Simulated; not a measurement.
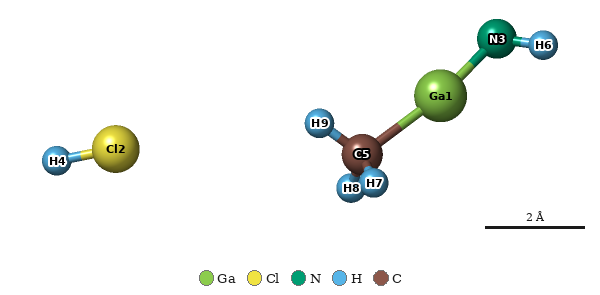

Fig. 1: The input geometry (ball-and-stick view, seen at a tilt; atoms are numbered from 1 in the order of the input). Sticks mark near contacts. Bond lengths as drawn: Cl–H 1.28 Å, C–Ga 2.06 Å, C–H 1.09 Å, Ga–N 1.74 Å and H–N 1.02 Å.

Run report: CH$_{5}$ClGaN, geometry relaxation

- system: CH$_{5}$ClGaN
- method: RKS PBE0-D4/def2-SVP

The input holds or restrains some coordinates. Forces given for the steps count only the free coordinates. Figures and captions count atoms from 1; the log counts them from 0 in places.

### Input
```yaml
crystal:
  periodic: [false, false, false]
  atoms:
    - {symbol: Ga, position_ang: [-1.515300, -1.135300, -1.017500]}
    - {symbol: Cl, position_ang: [3.649400, 1.396100, 2.741000]}
    - {symbol: N, position_ang: [-2.122500, -2.761200, -1.173900]}
    - {symbol: H, position_ang: [4.664600, 1.827900, 3.380900]}
    - {symbol: C, position_ang: [-0.580200, 0.642400, -0.577200]}
    - {symbol: H, position_ang: [-2.867200, -2.838800, -1.871800]}
    - {symbol: H, position_ang: [-1.150100, 1.483200, -0.974000]}
    - {symbol: H, position_ang: [0.420300, 0.644300, -1.015200]}
    - {symbol: H, position_ang: [-0.498900, 0.741400, 0.507800]}
basis:
  gaussian: {orbitals: def2-SVP}
hamiltonian: {xc: pbe0, dispersion: d4}
relax: {f_tol: 0.04, max_steps: 150, escape_saddle: false, constraints: [{distance: [1, 3]}, {distance: [0, 1]}, {distance: [2, 3]}]}
```

Machine: 4 threads of Arm Neoverse V2, 23 GiB of memory available, shared host.

Run as:
```bash
dft run in.yaml --threads 4 --pin off --events-out ev --progress --plain --max-ram 9574MiB
```

### Log
```
Functional definition: PBE0
  name "PBE0"
  cite "Adamo & Barone, J. Chem. Phys. 110, 6158 (1999) doi:10.1063/1.478522"
  cite "Perdew, Burke & Ernzerhof, Phys. Rev. Lett. 77, 3865 (1996) doi:10.1103/PhysRevLett.77.3865"
  parent pbe
  parameter a = 0.25
  parameter kappa = 0.804
  parameter beta = 0.06672455060314922
  exchange = (1 - a)*pbe_x(kappa = kappa, mu = beta*pi^2/3) + a*exact_x
  correlation = pbe_c(beta = beta)
1099 factors; integrals over basis functions are off by at most 3.8e-4 eV
mean field evaluation 1: about -67466.9921 eV, gradient 7.7e1 eV
mean field evaluation 2: about -67388.3807 eV, gradient 1.5e2 eV
mean field evaluation 4: about -67480.4786 eV, gradient 1.3e1 eV
mean field evaluation 8: about -67480.9789 eV, gradient 3.9e-1 eV
mean field evaluation 16: about -67480.9871 eV, gradient 1.1e-4 eV
mean field -67480.98708407 eV, -2479.8805350837 hartree, gradient 1.9e-5 eV, S^2 0.000000; 0 other end points of the search recorded, 0 dependent functions left out
the calculation of the forces begins
reference -67480.98711869 eV, -2479.8805363559 hartree; 33, 33 occupied and 70, 70 virtual orbitals, 1099 factors
relax step   1: F+E_penalty+E_count = -67481.07764464 eV  Δ(F+E_penalty+E_count) = +0.000e0 eV  max|allowed force component| = 1.403e0 eV/Å  Δτ_max = 0.0000 Å  (29 SCF iters, accepted)
  distance Cl 1 - H 3 held at 1.275364 Å   reaction = -7.3081e-1 eV/Å
  distance Ga 0 - Cl 1 held at 6.870839 Å   reaction = -7.7710e-2 eV/Å
  distance N 2 - H 3 held at 9.373941 Å   reaction = +7.1954e-1 eV/Å
these checks for a lower state are left out or cut short: starts, cluster_reference, orbital_swaps, neighbouring_geometries, increment
1099 factors; integrals over basis functions are off by at most 3.9e-4 eV
mean field -67481.09700735 eV, -2479.8845746898 hartree, gradient 1.9e-5 eV, S^2 0.000000; 0 other end points of the search recorded, 0 dependent functions left out
[... from here on the field's lines of each further geometry are left out, up to the last ...]
relax step   2: F+E_penalty+E_count = -67481.18883386 eV  Δ(F+E_penalty+E_count) = -1.112e-1 eV  max|allowed force component| = 5.631e-1 eV/Å  Δτ_max = 0.1271 Å  (31 SCF iters, accepted)
relax step   3: F+E_penalty+E_count = -67481.21029929 eV  Δ(F+E_penalty+E_count) = -2.147e-2 eV  max|allowed force component| = 2.384e-1 eV/Å  Δτ_max = 0.1084 Å  (31 SCF iters, accepted)
relax step   4: F+E_penalty+E_count = -67481.21633933 eV  Δ(F+E_penalty+E_count) = -6.040e-3 eV  max|allowed force component| = 1.512e-1 eV/Å  Δτ_max = 0.0603 Å  (32 SCF iters, accepted)
relax step   5: F+E_penalty+E_count = -67481.22565414 eV  Δ(F+E_penalty+E_count) = -9.315e-3 eV  max|allowed force component| = 2.862e-1 eV/Å  Δτ_max = 0.1890 Å  (31 SCF iters, accepted)
relax step   6: F+E_penalty+E_count = -67481.22852151 eV  Δ(F+E_penalty+E_count) = -2.867e-3 eV  max|allowed force component| = 2.358e-1 eV/Å  Δτ_max = 0.0574 Å  (32 SCF iters, accepted)
relax step   7: F+E_penalty+E_count = -67481.23054555 eV  Δ(F+E_penalty+E_count) = -2.024e-3 eV  max|allowed force component| = 6.861e-3 eV/Å  Δτ_max = 0.0297 Å  (31 SCF iters, accepted)
relax step   8: F+E_penalty+E_count = -67481.23076944 eV  Δ(F+E_penalty+E_count) = -2.239e-4 eV  max|allowed force component| = 7.273e-2 eV/Å  Δτ_max = 0.0709 Å  (31 SCF iters, accepted)
relax step   9: F+E_penalty+E_count = -67481.23106573 eV  Δ(F+E_penalty+E_count) = -2.963e-4 eV  max|allowed force component| = 3.121e-2 eV/Å  Δτ_max = 0.0106 Å  (25 SCF iters, accepted)
relax step  10: F+E_penalty+E_count = -67481.23144918 eV  Δ(F+E_penalty+E_count) = -3.834e-4 eV  max|allowed force component| = 2.721e-2 eV/Å  Δτ_max = 0.0477 Å  (31 SCF iters, accepted)
relax step  11: F+E_penalty+E_count = -67481.23107641 eV  Δ(F+E_penalty+E_count) = +3.728e-4 eV  max|allowed force component| = 1.592e-1 eV/Å  Δτ_max = 0.1313 Å  (31 SCF iters, rejected (line search))
the calculation of the forces begins
reference -67481.13817749 eV, -2479.8860876643 hartree; 33, 33 occupied and 70, 70 virtual orbitals, 1099 factors
relax step  12: F+E_penalty+E_count = -67481.23183762 eV  Δ(F+E_penalty+E_count) = -3.884e-4 eV  max|allowed force component| = 3.040e-2 eV/Å  Δτ_max = 0.0490 Å  (31 SCF iters, accepted)
  distance Cl 1 - H 3 held at 1.275364 Å   reaction = -3.5738e-1 eV/Å
  distance Ga 0 - Cl 1 held at 6.870839 Å   reaction = -1.4371e-2 eV/Å
  distance N 2 - H 3 held at 9.373941 Å   reaction = +2.3648e-2 eV/Å
1099 factors; integrals over basis functions are off by at most 4.1e-4 eV
mean field evaluation 96: about -67481.1263 eV, gradient 9.2e-2 eV
```

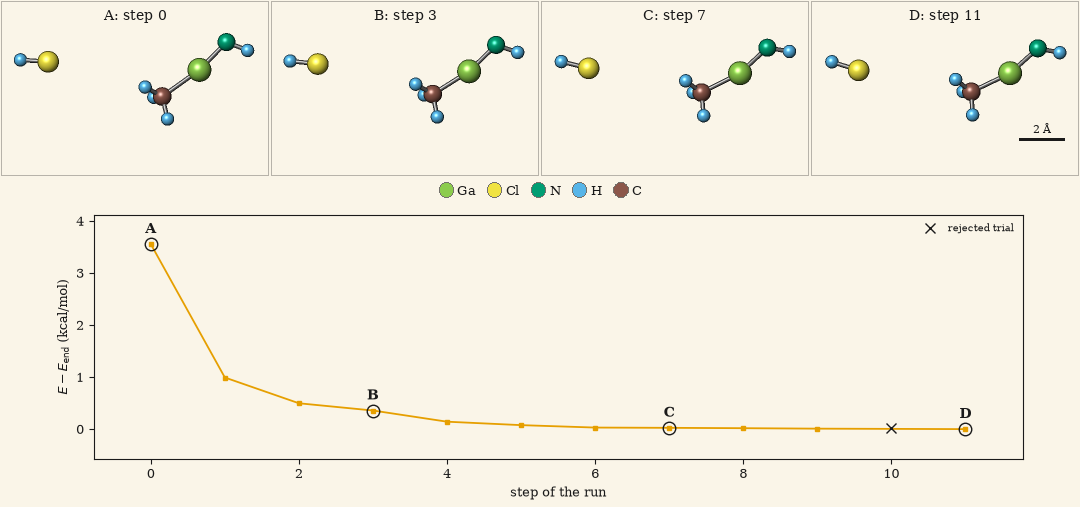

Fig. 2: Frames of the restrained relaxation (ball-and-stick view, seen on its broad side) above the curves, on which the letters mark them (the first geometry is step 0 here and step 1 in the log).

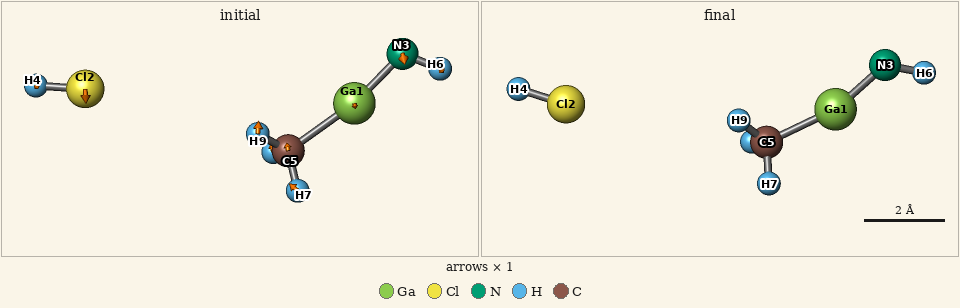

Fig. 3: Before (left) and after (right) the restrained relaxation, at one scale (ball-and-stick view, seen on its broad side). The orange arrows give the displacements, at true length. The energy falls by 3.56 kcal/mol in 11 geometry steps. The largest force component goes from 1.4 to 0.03 eV/Å. The line search rejected the trial step at point 10 (counted from 0) and went back. Cl2 moves most after the best rigid fit: 0.39 Å. Largest moves by element: Cl 0.39 Å, H 0.35 Å, N 0.34 Å, C 0.22 Å, Ga 0.15 Å. Among the contacts that change: Ga1–C5 2.056 → 1.932 Å, Ga1–N3 1.743 → 1.691 Å, C5–H7 1.090 → 1.099 Å, N3–H6 1.024 → 1.018 Å. Among the angles that change: Ga1–N3–H6 112.7° → 124.5°, N3–Ga1–C5 169.8° → 163.1°. (Atoms are counted from 1 in the order of the input.)

```
mean field -67481.13814326 eV, -2479.8860864067 hartree, gradient 2.1e-5 eV, S^2 0.000000; 1 other end points of the search recorded, 0 dependent functions left out
the calculation of the forces begins
reference -67481.13817749 eV, -2479.8860876643 hartree; 33, 33 occupied and 70, 70 virtual orbitals, 1099 factors
Total energy: -67481.23187184 eV, -2479.8895308682 hartree
Atom 0 at    -1.509942    -1.151332    -1.035932 Å, force    -0.004057    -0.037049     0.005554 eV/Å
Atom 1 at     3.517772     2.028671     2.401818 Å, force    -0.268489    -0.066383    -0.207872 eV/Å
Atom 2 at    -2.220404    -2.685538    -1.071396 Å, force     0.009970     0.028448     0.002769 eV/Å
Atom 3 at     4.508120     2.279059     3.165408 Å, force     0.258271     0.062667     0.200607 eV/Å
Atom 4 at    -0.525183     0.416899    -0.486596 Å, force     0.013099     0.028008     0.012171 eV/Å
Atom 5 at    -2.765246    -3.051350    -1.849712 Å, force    -0.008977    -0.005617    -0.008724 eV/Å
Atom 6 at    -1.053867     1.327792    -0.801964 Å, force     0.002631    -0.013540     0.002266 eV/Å
Atom 7 at     0.479992     0.412111    -0.931311 Å, force    -0.004102     0.002008     0.002521 eV/Å
Atom 8 at    -0.431142     0.423687     0.609784 Å, force     0.001655     0.001458    -0.009292 eV/Å
Dipole moment:     0.478400     0.742401     0.052323 e Å
```

### Trajectory as extended XYZ (Å, eV, eV/Å), 11 of the 12 frames kept, from step=1 to step=12
```
9
Properties=species:S:1:pos:R:3:forces:R:3 step=1 energy=-67481.07764
Ga   -1.5153   -1.1353   -1.0175    0.1240   0.2757   0.0683
Cl    3.6494    1.3961    2.7410   -0.2725  -0.1135  -0.1733
N    -2.1225   -2.7612   -1.1739    0.5344   1.1300   0.2184
H     4.6646    1.8279    3.3809    0.2645   0.1121   0.1672
C    -0.5802    0.6424   -0.5772   -0.5001  -1.4029  -0.1809
H    -2.8672   -2.8388   -1.8718   -0.0877  -0.0694  -0.0692
H    -1.1501    1.4832   -0.9740   -0.2620   0.1141  -0.1546
H     0.4203    0.6443   -1.0152    0.2061  -0.0471  -0.1201
H    -0.4989    0.7414    0.5078   -0.0066   0.0010   0.2442
9
Properties=species:S:1:pos:R:3:forces:R:3 step=2 energy=-67481.18883
Ga   -1.4973   -1.1206   -1.0049    0.0028  -0.2338   0.0887
Cl    3.6486    1.5179    2.7055   -0.2723  -0.1137  -0.1733
N    -2.1202   -2.7236   -1.1277    0.1422   0.7212  -0.1027
H     4.6635    1.9500    3.3456    0.2645   0.1120   0.1674
C    -0.5832    0.5664   -0.5647   -0.2924  -0.5543  -0.1618
H    -2.8215   -2.8295   -1.8720    0.0670  -0.1179   0.1175
H    -1.2036    1.3720   -0.9807    0.0623   0.1071   0.0373
H     0.4132    0.5840   -1.0247    0.0278   0.0453  -0.0037
H    -0.4995    0.6834    0.5237   -0.0017   0.0343   0.0305
9
Properties=species:S:1:pos:R:3:forces:R:3 step=3 energy=-67481.21030
Ga   -1.4903   -1.1329   -0.9950   -0.0889  -0.2125  -0.0091
Cl    3.6369    1.6156    2.6608   -0.2724  -0.1139  -0.1734
N    -2.1148   -2.7172   -1.1010   -0.0708   0.2545  -0.1906
H     4.6517    2.0481    3.3010    0.2645   0.1120   0.1675
C    -0.5930    0.5189   -0.5610   -0.0183   0.0464  -0.0308
H    -2.7973   -2.8599   -1.8560    0.0964  -0.1201   0.1604
H    -1.1940    1.3515   -0.9598    0.0616  -0.0142   0.0444
H     0.4061    0.5444   -1.0179    0.0093   0.0255   0.0238
H    -0.5053    0.6316    0.5289    0.0187   0.0225   0.0078
9
Properties=species:S:1:pos:R:3:forces:R:3 step=4 energy=-67481.21634
Ga   -1.4952   -1.1409   -0.9957   -0.0331  -0.0793  -0.0087
Cl    3.6206    1.6657    2.6319   -0.2726  -0.1141  -0.1736
N    -2.1227   -2.7187   -1.0864   -0.0991   0.1069  -0.1769
H     4.6353    2.0983    3.2721    0.2645   0.1120   0.1676
C    -0.5898    0.5034   -0.5552    0.0350   0.1117   0.0181
H    -2.7824   -2.9012   -1.8509    0.0779  -0.0990   0.1440
H    -1.1801    1.3487   -0.9412    0.0231  -0.0221   0.0180
H     0.4106    0.5329   -1.0097   -0.0017  -0.0084   0.0109
H    -0.4961    0.6118    0.5353    0.0061  -0.0078   0.0007
9
Properties=species:S:1:pos:R:3:forces:R:3 step=5 energy=-67481.22565
Ga   -1.4983   -1.1591   -1.0099   -0.0310   0.0261  -0.0292
Cl    3.5701    1.8241    2.5426   -0.2731  -0.1145  -0.1741
N    -2.1142   -2.7336   -1.0704   -0.2710  -0.1459  -0.2898
H     4.5844    2.2571    3.1831    0.2645   0.1119   0.1677
C    -0.5772    0.4655   -0.5340    0.1105   0.1674   0.0983
H    -2.7724   -3.0287   -1.8035    0.2498   0.0784   0.2862
H    -1.1383    1.3411   -0.8947   -0.0109  -0.0624  -0.0107
H     0.4306    0.4889   -0.9741   -0.0239  -0.0260  -0.0056
H    -0.4847    0.5447    0.5609   -0.0148  -0.0350  -0.0428
9
Properties=species:S:1:pos:R:3:forces:R:3 step=7 energy=-67481.23055
Ga   -1.5043   -1.1491   -1.0271   -0.0194  -0.0175  -0.0178
Cl    3.5597    1.8885    2.4853   -0.2689  -0.0991  -0.1906
N    -2.1619   -2.7063   -1.0599    0.0158   0.0187   0.0182
H     4.5568    2.2633    3.1867    0.2599   0.0962   0.1839
C    -0.5615    0.4593   -0.5196    0.0038  -0.0061   0.0039
H    -2.7441   -3.0729   -1.8104   -0.0013   0.0021  -0.0069
H    -1.1173    1.3422   -0.8654   -0.0022   0.0009  -0.0003
H     0.4431    0.4701   -0.9649    0.0064   0.0033   0.0032
H    -0.4705    0.5048    0.5755    0.0061   0.0016   0.0063
9
Properties=species:S:1:pos:R:3:forces:R:3 step=8 energy=-67481.23077
Ga   -1.5097   -1.1455   -1.0337   -0.0284  -0.1066  -0.0073
Cl    3.5546    1.9397    2.4365   -0.2635  -0.0881  -0.2044
N    -2.1867   -2.6965   -1.0626    0.0610   0.1025   0.0408
H     4.5289    2.2728    3.1891    0.2539   0.0849   0.1976
C    -0.5476    0.4466   -0.5057   -0.0269  -0.0233  -0.0111
H    -2.7446   -3.0821   -1.8212   -0.0124   0.0115  -0.0259
H    -1.0952    1.3382   -0.8418    0.0091   0.0121   0.0084
H     0.4570    0.4508   -0.9506    0.0059   0.0030  -0.0009
H    -0.4565    0.4760    0.5900    0.0012   0.0040   0.0027
9
Properties=species:S:1:pos:R:3:forces:R:3 step=9 energy=-67481.23107
Ga   -1.5108   -1.1467   -1.0347    0.0064  -0.0349   0.0067
Cl    3.5462    1.9448    2.4406   -0.2662  -0.0881  -0.2010
N    -2.1868   -2.6962   -1.0634    0.0102   0.0266   0.0056
H     4.5306    2.2778    3.1799    0.2566   0.0849   0.1941
C    -0.5462    0.4423   -0.5044   -0.0123   0.0038  -0.0033
H    -2.7477   -3.0761   -1.8235   -0.0004   0.0102  -0.0025
H    -1.0899    1.3375   -0.8380    0.0074   0.0010   0.0056
H     0.4592    0.4458   -0.9479    0.0010  -0.0004  -0.0024
H    -0.4547    0.4708    0.5916   -0.0028  -0.0031  -0.0028
9
Properties=species:S:1:pos:R:3:forces:R:3 step=10 energy=-67481.23145
Ga   -1.5104   -1.1489   -1.0351    0.0043  -0.0154  -0.0030
Cl    3.5314    1.9866    2.4229   -0.2682  -0.0765  -0.2038
N    -2.2043   -2.6898   -1.0670    0.0201   0.0228   0.0290
H     4.5222    2.2755    3.1722    0.2584   0.0731   0.1968
C    -0.5369    0.4310   -0.4962   -0.0019   0.0098   0.0058
H    -2.7532   -3.0661   -1.8366   -0.0195  -0.0071  -0.0272
H    -1.0712    1.3352   -0.8212    0.0011  -0.0124   0.0033
H     0.4690    0.4290   -0.9391    0.0002   0.0011   0.0040
H    -0.4464    0.4474    0.6001    0.0056   0.0047  -0.0048
9
Properties=species:S:1:pos:R:3:forces:R:3 step=11 energy=-67481.23108 accepted=F
Ga   -1.5060   -1.1525   -1.0354   -0.1525  -0.2765  -0.0467
Cl    3.4914    2.1025    2.3762   -0.2724  -0.0453  -0.2099
N    -2.2532   -2.6754   -1.0807    0.2015   0.2808   0.1632
H     4.4939    2.2725    3.1460    0.2616   0.0411   0.2023
C    -0.5087    0.3983   -0.4710    0.0401   0.0686   0.0441
H    -2.7738   -3.0393   -1.8717   -0.0900  -0.0518  -0.1465
H    -1.0236    1.3213   -0.7759    0.0068  -0.0408   0.0067
H     0.4976    0.3841   -0.9134   -0.0044   0.0090   0.0097
H    -0.4174    0.3884    0.6261    0.0094   0.0148  -0.0230
9
Properties=species:S:1:pos:R:3:forces:R:3 step=12 energy=-67481.23184
Ga   -1.5099   -1.1513   -1.0359   -0.0041  -0.0370   0.0056
Cl    3.5178    2.0287    2.4018   -0.2685  -0.0664  -0.2079
N    -2.2204   -2.6855   -1.0714    0.0100   0.0284   0.0028
H     4.5081    2.2791    3.1654    0.2583   0.0627   0.2006
C    -0.5252    0.4169   -0.4866    0.0131   0.0280   0.0122
H    -2.7652   -3.0513   -1.8497   -0.0090  -0.0056  -0.0087
H    -1.0539    1.3278   -0.8020    0.0026  -0.0135   0.0023
H     0.4800    0.4121   -0.9313   -0.0041   0.0020   0.0025
H    -0.4311    0.4237    0.6098    0.0017   0.0015  -0.0093
```

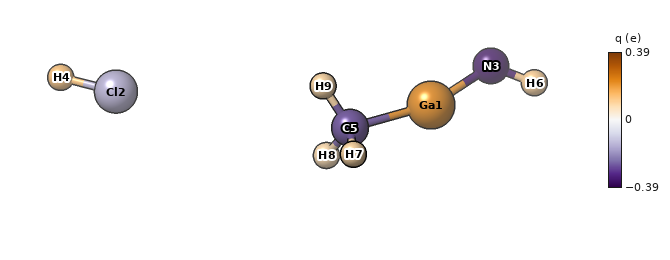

Fig. 4: Mulliken charges, as the colour of each atom (ball-and-stick view, seen at a tilt; atoms are numbered from 1 in the order of the input). By element: Ga +0.23, Cl −0.15, N −0.37, H +0.09 to +0.15 and C −0.27 e.

### Key numbers

```json
{"quantity": "outcome", "value": "converged under the restraints of the input"}
{"quantity": "total energy", "value": "−67481.2319 eV"}
{"quantity": "mean-field energy", "value": "−67481.1382 eV"}
{"quantity": "dispersion energy", "value": "−0.0937 eV"}
{"quantity": "SCF solution under orbital rotations", "value": "stable"}
{"quantity": "largest force (length of the vector) at the end, held atoms and coordinates included", "value": "0.346 eV/Å"}
{"quantity": "dipole moment", "value": "4.25 D"}
{"quantity": "wall time", "value": "15 s (CPU time 52 s)"}
{"quantity": "peak memory", "value": "0.22 GiB"}
```
